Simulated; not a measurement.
# Bands of SrHfN₂ along high-symmetry lines

SrHfN₂, trigonal, space group R3̄m (No. 166); a = 3.291 Å and c = 17.447 Å. These bands were computed with LDA (a plane-wave cutoff of 420 eV and 12 × 12 × 12 k-points). Dots are the computed points. Zero is the top of the valence band.

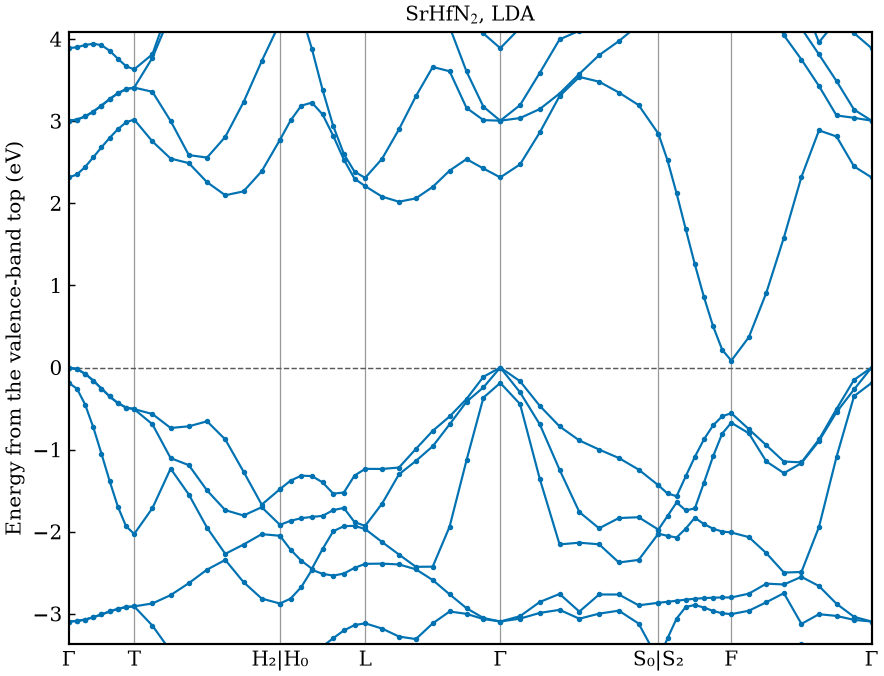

**Where on the path is the highest filled state?** At Γ.

**Where is the bottom of the conduction band?** At F.

**Is the gap on this path direct, and how large is it?** Indirect, 0.08 eV; the smallest vertical gap is 0.64 eV.

The run leaves out spin–orbit coupling, which for Hf splits and shifts bands noticeably. The structure is taken as given: this run doesn't tell whether it is the form that the compound takes at room conditions.

Run times and hardware (LDA, SrHfN2, 4 atoms, k-mesh 12×12×12, cutoff 420 eV), all on 2 threads of Arm Neoverse V2, shared host:

| run | dense mesh | wall time |
| --- | --- | --- |
| cell relaxation | – | 28 s |
| SCF, dense-mesh levels and bands, from a saved state | 18×18×18 | 22 s |
